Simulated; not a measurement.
## Geometry relaxation of Al$_{3}$Ni$_{2}$ (part 1 of 2)

Al$_{3}$Ni$_{2}$ (P-3m1, 10 atoms in the cell), computed with DFT r2SCAN, scalar-relativistic, plane waves, PAW, no spin polarisation.

The structure derives from a Materials Project entry. It belongs to a series of runs on one base structure; here: 0 of 6 Al sites taken by Sb, cell and atoms relaxed. Figures and captions count atoms from 1; the log counts them from 0 in places.

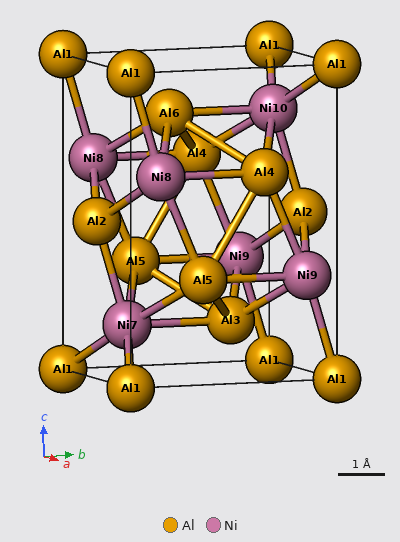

Figure 1. The starting structure (ball-and-stick view of the cell of the calculation, seen slightly off an axis; atoms are numbered from 1 in the order of the input). An atom can appear more than once, as a periodic image.

Summary:

```json
{"quantity": "outcome", "value": "converged"}
{"quantity": "space group (tolerance 0.01 Å)", "value": "P-3m1 (164)"}
{"quantity": "electrons treated", "value": "90"}
{"quantity": "free energy", "value": "−26630.0285 eV"}
{"quantity": "Fermi energy", "value": "11.201 eV"}
{"quantity": "gap on the k-point mesh", "value": "none (metallic)"}
{"quantity": "pressure", "value": "0.01 GPa"}
{"quantity": "final volume", "value": "135.14 Å³"}
{"quantity": "largest force (length of the vector) at the end", "value": "0.002 eV/Å"}
{"quantity": "final cell", "value": "a = 4.000 Å, b = 4.879 Å, c = 6.924 Å, α = 90.00°, β = 90.00°, γ = 90.00°"}
{"quantity": "hardware", "value": "2 threads of Intel Xeon (Sapphire Rapids), 32 GiB of memory available, shared host"}
{"quantity": "wall time", "value": "2.8 min (CPU time 5.4 min)"}
{"quantity": "peak memory", "value": "1.2 GiB"}
```

Notes:

The run has no spin polarisation, so a magnetic state may lie lower.

Input file:
```yaml
crystal:
  lattice:
    - [-2.0033606804, 3.4699224843, 0.0]
    - [0.0, 0.0, 4.8615270275]
    - [6.0100820411, 3.4699224843, 0.0]
  atoms:
    - { symbol: Al, position: [0.0, 0.0, 0.0] }
    - { symbol: Al, position: [0.5, 0.0, 0.5] }
    - { symbol: Al, position: [0.5, 0.6484376368, 0.1666666667] }
    - { symbol: Al, position: [1.0, 0.6484376368, 0.6666666667] }
    - { symbol: Al, position: [0.0, 0.3515623632, 0.3333333333] }
    - { symbol: Al, position: [0.5, 0.3515623632, 0.8333333333] }
    - { symbol: Ni, position: [0.5, 0.1462123372, 0.1666666667] }
    - { symbol: Ni, position: [1.0, 0.1462123372, 0.6666666667] }
    - { symbol: Ni, position: [0.0, 0.8537876628, 0.3333333333] }
    - { symbol: Ni, position: [0.5, 0.8537876628, 0.8333333333] }
basis:
  ecutwfc: 500
kpoints:
  mp_grid: { grid: [10, 6, 6] }
hamiltonian:
  xc: r2scan
scf:
  occupations: { method: gaussian, width: 0.1 }
output:
  forces: true
  stress: true
  eigenvalues: true
relax:
  adjacent_minimum: "off"
  f_tol: 0.015
  max_steps: 60
  cell: { stress_tol: 0.15 }
```

Run as:
```bash
dft run input.yaml --threads 2 --pin off --max-ram 5120MiB --backend cpu --events-out ev --progress --plain --runs-dir out
```

Output:
```
Engine: dft, x86_64-unknown-linux-gnu
Pseudopotentials: kind: paw
Pseudopotential: Al, paw, valence charge 3, recommended cutoff 500 eV (meta_gga), Al.paw
Pseudopotential: Ni, paw, valence charge 18, recommended cutoff 500 eV (meta_gga), Ni.paw
Functional definition: r2SCAN
  parameter k0 = 0.174
  parameter k1 = 0.065
  parameter a1 = 4.9479
  exchange = r2scan_x(k0 = k0, k1 = k1, a1 = a1)
  correlation = r2scan_c
Crystal: 10 atoms, lattice volume = 135.180 Å³
Basis set: ecut = 500 eV, 3459 PW (Γ), exchange–correlation on 120×144×216 points (64 copies of the dense FFT grid, shifted against one another)
Bands: 55, of which v1, the nominal top of the filled ones, is band 45 counted from 1 (44 counted from 0)
Symmetry: 8 space group operations
Space group: P-3m1 (ITA 164), of the structure as read, at distance tolerance 5.1e-5 Å
k-points: 120 of 360
Non-local potential: Al, projectors of the file, l = 0: 2, l = 1: 2, l = 2: 1
Non-local potential: Ni, projectors of the file, l = 0: 3, l = 1: 2, l = 2: 3, l = 3: 1
PAW form: soft (Blöchl's): semilocal exchange-correlation on the pseudo side does not see the compensation charge
PAW frozen core: Al, regenerated for the run's functional (the file was generated under x = pbe(κ = 0.804, μ = 0.2195149727645171), c = pbe(β = 0.06672455060314922))
PAW frozen core: Ni, regenerated for the run's functional (the file was generated under x = pbe(κ = 0.804, μ = 0.2195149727645171), c = pbe(β = 0.06672455060314922))
PAW one-centre angular grid: Al, 302 points (default); XC on 160 Gauss nodes
PAW one-centre angular grid: Ni, 590 points (default); XC on 160 Gauss nodes
Initial density: superposition of atomic densities (neutral atoms: chi_scale 0, normalization atom), corrected by the library's trained network
Initial wavefunctions: pseudopotential atomic-orbital guess
Functional: x = r2scan, c = r2scan; τ floored in thin density (d = 2e-4 eV/Å³)
SCF iter   1: F=—  HF=-26629.843222 eV  |F-HF|=—  |Δ(HF+E_count)|=         —  Δρ=2.63e-2  dr2=8.52e-1  dr2_τ=2.54e-1  ethr=1.77e-3  ⟨swp⟩=8.7  Hψ=30041  notcnv=0  defer=77
preconditioner: auto → Kerker (q_TF=auto, 2.549 Å⁻¹)  [metal: Δε(μ)=0.006 eV  Ē_g=6.964 eV  σ=0.100 eV  W_gap=0.03  n_scr=36 (ndim 8)  ℏωp=24.3 eV  f_vac=0.000  D(μ)=2.98/eV (n_scr^D=16)]
SCF iter   2: F=—  HF=-26630.138459 eV  |F-HF|=—  |Δ(HF+E_count)|=   2.95e-1  Δρ=3.03e-2  dr2=7.01e-1  dr2_τ=4.63e-3  ethr=9.47e-4  ⟨swp⟩=3.0  Hψ=12478  notcnv=0  defer=378
SCF iter   3: F=—  HF=-26630.034267 eV  |F-HF|=—  |Δ(HF+E_count)|=   1.04e-1  Δρ=3.42e-3  dr2=3.05e-2  dr2_τ=1.05e-4  ethr=7.79e-4  ⟨swp⟩=2.3  Hψ=9539  notcnv=0  defer=378
SCF iter   4: F=—  HF=-26630.026394 eV  |F-HF|=—  |Δ(HF+E_count)|=   7.87e-3  Δρ=2.60e-3  dr2=5.40e-3  dr2_τ=4.48e-5  ethr=3.39e-5  ⟨swp⟩=2.4  Hψ=12603  notcnv=0  defer=370
SCF iter   5: F=—  HF=-26630.026429 eV  |F-HF|=—  |Δ(HF+E_count)|=   3.47e-5  Δρ=8.15e-4  dr2=7.52e-4  dr2_τ=4.88e-5  ethr=6.00e-6  ⟨swp⟩=2.6  Hψ=11629  notcnv=0  defer=370
SCF iter   6: F=—  HF=-26630.026443 eV  |F-HF|=—  |Δ(HF+E_count)|=   1.40e-5  Δρ=8.58e-4  dr2=5.66e-4  dr2_τ=4.24e-6  ethr=8.35e-7  ⟨swp⟩=2.0  Hψ=9301  notcnv=0  defer=370
SCF iter   7: F=—  HF=-26630.026531 eV  |F-HF|=—  |Δ(HF+E_count)|=   8.81e-5  Δρ=2.15e-4  dr2=3.72e-5  dr2_τ=5.10e-7  ethr=6.29e-7  ⟨swp⟩=2.1  Hψ=9742  notcnv=0  defer=370
SCF iter   8: F=—  HF=-26630.026541 eV  |F-HF|=—  |Δ(HF+E_count)|=   1.05e-5  Δρ=2.78e-5  dr2=1.61e-6  dr2_τ=1.47e-8  ethr=4.13e-8  ⟨swp⟩=2.0  Hψ=9403  notcnv=0  defer=370
SCF iter   9: F=—  HF=-26630.026542 eV  |F-HF|=—  |Δ(HF+E_count)|=   2.00e-7  Δρ=1.98e-5  dr2=4.64e-7  dr2_τ=1.93e-9  ethr=1.79e-9  ⟨swp⟩=2.0  Hψ=11522  notcnv=0  defer=370
SCF iter  10: F=—  HF=-26630.026542 eV  |F-HF|=—  |Δ(HF+E_count)|=   3.60e-8  Δρ=1.11e-5  dr2=1.31e-7  dr2_τ=4.53e-10  ethr=5.16e-10  ⟨swp⟩=1.0  Hψ=6226  notcnv=0  defer=370
SCF iter  11: F=-26630.026542 eV  HF=-26630.026542 eV  |F-HF|=3.97e-10  |Δ(HF+E_count)|=   1.30e-8  Δρ=6.28e-7  dr2=6.95e-10  dr2_τ=9.08e-12  ethr=1.11e-10  ⟨swp⟩=10.6  Hψ=29509  notcnv=0
SCF 1 converged in 11 iterations: F = -26630.026542 eV  dr2 = 6.95e-10
  greatest PAW one-centre occupation: 1.001 electrons in one spin orbital (limit 2), on the Ni atom at site 9 (counted from 0), in its partial waves of l = 1
relax step   1: F+E_penalty+E_count = -26630.02654159 eV  Δ(F+E_penalty+E_count) = +0.000e0 eV  max|allowed force component| = 1.272e-2 eV/Å  Δτ_max = 0.0000 Å  P = +0.002 GPa  Ω = 135.180 Å³  (11 SCF iters, dr2 threshold 1.00e-7 eV, accepted)
Crystal: 10 atoms, lattice volume = 135.158 Å³
Initial density: handed on by an earlier stage of this run
Initial wavefunctions: those handed on with the density
iter 1 solved again at ethr=5.71e-8 eV; its pass at ethr=3.10e-3 eV (dr2=5.14e-5 eV) is discarded
SCF iter   1: F=—  HF=-26630.027812 eV  |F-HF|=—  |Δ(HF+E_count)|=         —  Δρ=2.26e-4  dr2=5.65e-5  dr2_τ=2.48e-4  ethr=5.71e-8  ⟨swp⟩=3.0  Hψ=33417  notcnv=0
preconditioner: auto → Kerker (q_TF=auto, 2.550 Å⁻¹)  [metal: Δε(μ)=0.004 eV  Ē_g=6.849 eV  σ=0.100 eV  W_gap=0.02  n_scr=36 (ndim 8)  ℏωp=24.3 eV  f_vac=0.000  D(μ)=2.82/eV (n_scr^D=16)]
SCF iter   2: F=—  HF=-26630.028041 eV  |F-HF|=—  |Δ(HF+E_count)|=   2.30e-4  Δρ=1.66e-4  dr2=2.53e-5  dr2_τ=2.99e-7  ethr=5.71e-8  ⟨swp⟩=2.0  Hψ=12010  notcnv=0
SCF iter   3: F=—  HF=-26630.028044 eV  |F-HF|=—  |Δ(HF+E_count)|=   2.93e-6  Δρ=2.13e-4  dr2=4.54e-5  dr2_τ=1.82e-7  ethr=2.82e-8  ⟨swp⟩=2.7  Hψ=11555  notcnv=0
SCF iter   4: F=—  HF=-26630.028039 eV  |F-HF|=—  |Δ(HF+E_count)|=   5.31e-6  Δρ=3.01e-5  dr2=1.81e-6  dr2_τ=3.53e-8  ethr=2.82e-8  ⟨swp⟩=2.0  Hψ=8996  notcnv=0
SCF iter   5: F=-26630.028039 eV  HF=-26630.028039 eV  |F-HF|=1.41e-8  |Δ(HF+E_count)|=   1.19e-7  Δρ=1.33e-5  dr2=2.17e-7  dr2_τ=3.92e-9  ethr=1.11e-9  ⟨swp⟩=6.4  Hψ=29177  notcnv=0
SCF 2 converged in 5 iterations: F = -26630.028039 eV  dr2 = 2.17e-7
relax step   2: F+E_penalty+E_count = -26630.02803856 eV  Δ(F+E_penalty+E_count) = -1.497e-3 eV  max|allowed force component| = 3.376e-3 eV/Å  Δτ_max = 0.0008 Å  P = +0.004 GPa  Ω = 135.158 Å³  energy of the carried Pulay correction = +7.875e-6 eV  (5 SCF iters, dr2 threshold 1.00e-6 eV, accepted)
Crystal: 10 atoms, lattice volume = 135.138 Å³
iter 1 solved again at ethr=6.09e-8 eV; its pass at ethr=3.10e-3 eV (dr2=5.48e-5 eV) is discarded
SCF iter   1: F=—  HF=-26630.028280 eV  |F-HF|=—  |Δ(HF+E_count)|=         —  Δρ=2.04e-4  dr2=6.14e-5  dr2_τ=2.37e-4  ethr=6.09e-8  ⟨swp⟩=3.0  Hψ=32846  notcnv=0
preconditioner: auto → Kerker (q_TF=auto, 2.550 Å⁻¹)  [metal: Δε(μ)=0.001 eV  Ē_g=6.850 eV  σ=0.100 eV  W_gap=0.00  n_scr=36 (ndim 8)  ℏωp=24.3 eV  f_vac=0.000  D(μ)=2.79/eV (n_scr^D=16)]
SCF iter   2: F=—  HF=-26630.028487 eV  |F-HF|=—  |Δ(HF+E_count)|=   2.06e-4  Δρ=1.34e-4  dr2=1.96e-5  dr2_τ=2.73e-7  ethr=6.09e-8  ⟨swp⟩=2.0  Hψ=12007  notcnv=0
SCF iter   3: F=—  HF=-26630.028489 eV  |F-HF|=—  |Δ(HF+E_count)|=   2.41e-6  Δρ=1.84e-4  dr2=3.71e-5  dr2_τ=1.17e-7  ethr=2.18e-8  ⟨swp⟩=2.3  Hψ=10283  notcnv=0
SCF iter   4: F=—  HF=-26630.028485 eV  |F-HF|=—  |Δ(HF+E_count)|=   4.21e-6  Δρ=3.41e-5  dr2=2.40e-6  dr2_τ=3.58e-8  ethr=2.18e-8  ⟨swp⟩=2.0  Hψ=9050  notcnv=0
SCF iter   5: F=-26630.028485 eV  HF=-26630.028485 eV  |F-HF|=2.90e-9  |Δ(HF+E_count)|=   1.63e-7  Δρ=1.33e-5  dr2=2.35e-7  dr2_τ=3.53e-9  ethr=4.37e-10  ⟨swp⟩=5.0  Hψ=29599  notcnv=0
SCF 3 converged in 5 iterations: F = -26630.028485 eV  dr2 = 2.35e-7
relax step   3: F+E_penalty+E_count = -26630.02848486 eV  Δ(F+E_penalty+E_count) = -4.463e-4 eV  max|allowed force component| = 1.708e-3 eV/Å  Δτ_max = 0.0006 Å  P = +0.012 GPa  Ω = 135.138 Å³  energy of the carried Pulay correction = +1.499e-5 eV  (5 SCF iters, dr2 threshold 3.94e-7 eV, accepted)
Initial wavefunctions: pseudopotential atomic-orbital guess (no wavefunctions were taken with the density)
iter 1 solved again at ethr=1.94e-6 eV; its pass at ethr=3.10e-3 eV (dr2=1.75e-3 eV) is discarded
SCF iter   1: F=—  HF=-26630.028486 eV  |F-HF|=—  |Δ(HF+E_count)|=         —  Δρ=2.91e-5  dr2=2.79e-7  dr2_τ=6.39e-8  ethr=1.94e-6  ⟨swp⟩=2.9  Hψ=45109  notcnv=0
eigensolver tolerance schedule: the retry pair's looser diagonalisation over-reported the residual by 6254.03 of it (diagonalisation noise at an unbounded share of the residual, at the tolerance the schedule requests for it); recorded, not acted on — ethr = c·dr2/N_el stays at c = 1.0e-1
preconditioner: auto → Kerker (q_TF=auto, 2.550 Å⁻¹)  [metal: Δε(μ)=0.001 eV  Ē_g=6.850 eV  σ=0.100 eV  W_gap=0.01  n_scr=36 (ndim 8)  ℏωp=24.3 eV  f_vac=0.000  D(μ)=2.79/eV (n_scr^D=16)]
SCF iter   2: F=—  HF=-26630.028490 eV  |F-HF|=—  |Δ(HF+E_count)|=   4.02e-6  Δρ=1.61e-5  dr2=1.58e-7  dr2_τ=3.95e-8  ethr=3.10e-10  ⟨swp⟩=3.2  Hψ=15986  notcnv=0
SCF iter   3: F=—  HF=-26630.028491 eV  |F-HF|=—  |Δ(HF+E_count)|=   7.54e-7  Δρ=2.70e-5  dr2=5.93e-7  dr2_τ=9.43e-9  ethr=1.75e-10  ⟨swp⟩=2.7  Hψ=12101  notcnv=0  recentre
SCF iter   4: F=—  HF=-26630.028491 eV  |F-HF|=—  |Δ(HF+E_count)|=   1.23e-7  Δρ=4.78e-6  dr2=1.84e-8  dr2_τ=7.12e-9  ethr=1.75e-10  ⟨swp⟩=2.1  Hψ=9608  notcnv=0
SCF iter   5: F=—  HF=-26630.028491 eV  |F-HF|=—  |Δ(HF+E_count)|=   4.13e-8  Δρ=3.75e-6  dr2=1.52e-8  dr2_τ=9.67e-10  ethr=2.05e-11  ⟨swp⟩=2.0  Hψ=9996  notcnv=0
SCF iter   6: F=-26630.028491 eV  HF=-26630.028491 eV  |F-HF|=1.46e-11  |Δ(HF+E_count)|=   8.84e-9  Δρ=4.09e-7  dr2=1.78e-10  dr2_τ=4.31e-12  ethr=1.00e-12  ⟨swp⟩=5.2  Hψ=30742  notcnv=0
SCF 4 converged in 6 iterations: F = -26630.028491 eV  dr2 = 1.78e-10
relax step   4: F+E_penalty+E_count = -26630.02849076 eV  Δ(F+E_penalty+E_count) = -5.901e-6 eV  max|allowed force component| = 1.596e-3 eV/Å  Δτ_max = 0.0000 Å  P = +0.012 GPa  Ω = 135.138 Å³  stress off target by 1.45e-2 GPa  SCF on the basis re-selected at this cell (its energy is not comparable with the rows above)  (6 SCF iters)
```

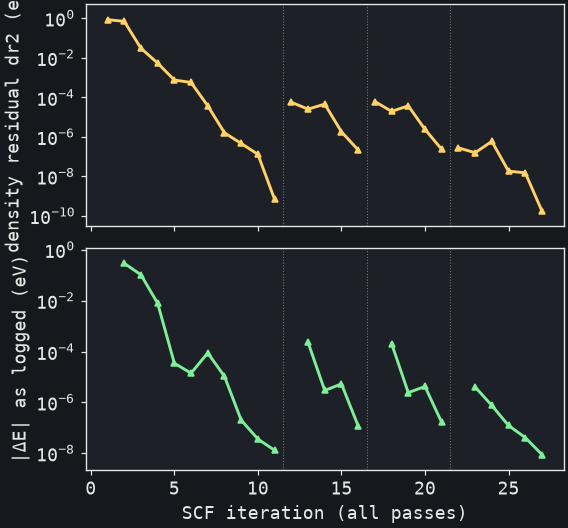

Figure 2. Convergence of the self-consistent field: density residual dr2 and size of the energy change against the SCF iteration. The dotted lines part the SCF passes of the relaxation: geometry steps, rejected trials and re-solves on a re-selected basis. The passes take 11, 5, 5 and 6 iterations.

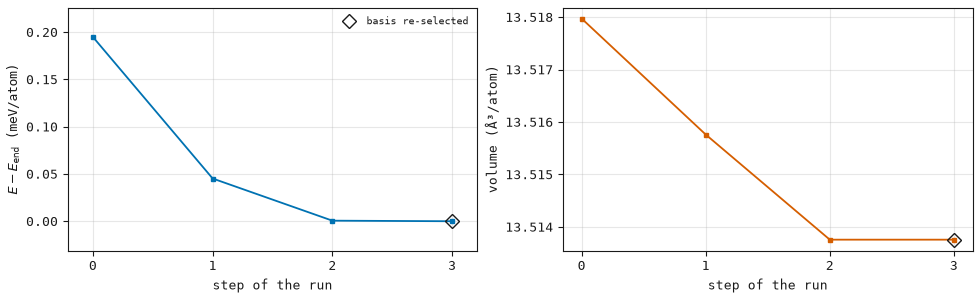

Figure 3. Progress of the relaxation, step by step (the first geometry is step 0 here and step 1 in the log). Over 2 geometry steps the energy falls by 0.2 meV per atom. Largest force component: 0.013 eV/Å at the start, 0.0016 eV/Å at the end. Pressure: 0.00 GPa at the start and 0.01 GPa at the end. The atoms keep their places relative to the cell (all moves are under 0.005 Å). Among the contacts that change: Al3–Ni7 2.420 → 2.429 Å. The space group stays P-3m1 (No. 164). A last SCF at the same geometry on a re-selected plane-wave basis shifts the energy by next to nothing (0.0 meV per atom). (Atoms are counted from 1 in the order of the input.)
